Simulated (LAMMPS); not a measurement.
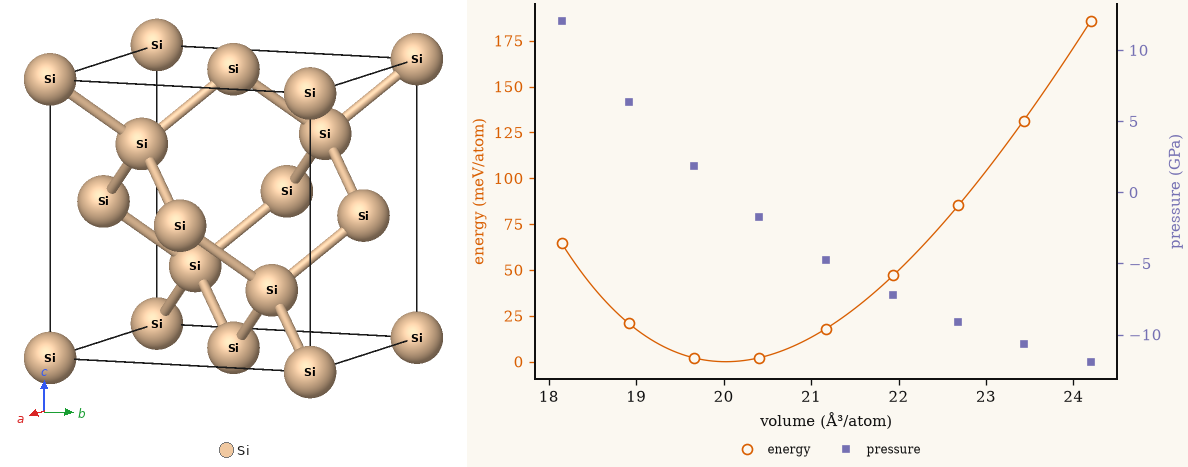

Plotted: energy and pressure against volume for Si, space group Fd-3m (No. 227). The conventional cell is drawn beside the plot.

The given structure:
```
Si
1.0
     0.00000    2.72185    2.72185
     2.72185    0.00000    2.72185
     2.72185    2.72185    0.00000
Si
2
Cartesian
  2.7219 2.7219 2.7219
  4.0828 4.0828 4.0828
```

Method: interatomic potential or force field; energies at scaled volumes of the given cell, shape and fractions fixed unless a setting frees them, counted from the fit's minimum, third-order Birch-Murnaghan fit (LAMMPS 22 Jul 2025 update 4).

method Tersoff; potentials Si.tersoff.

Q: Give the fitted equation-of-state parameters.

A: A third-order Birch–Murnaghan fit gives V0 = 20.02 Å³/atom, B0 = 97.7 GPa and B′ = 4.7.

Q: Read off the course of the pressure.

A: It falls from 12.04 GPa at volume 18.15 Å³/atom to −11.91 GPa at 24.20 Å³/atom, and changes sign near 20.05 Å³/atom.

The LAMMPS run behind this took 0.09 s of wall time on one thread of Arm Neoverse V2. The command was `lmp -in in.lammps -log none -nocite`. The host was shared, so the time is rough.
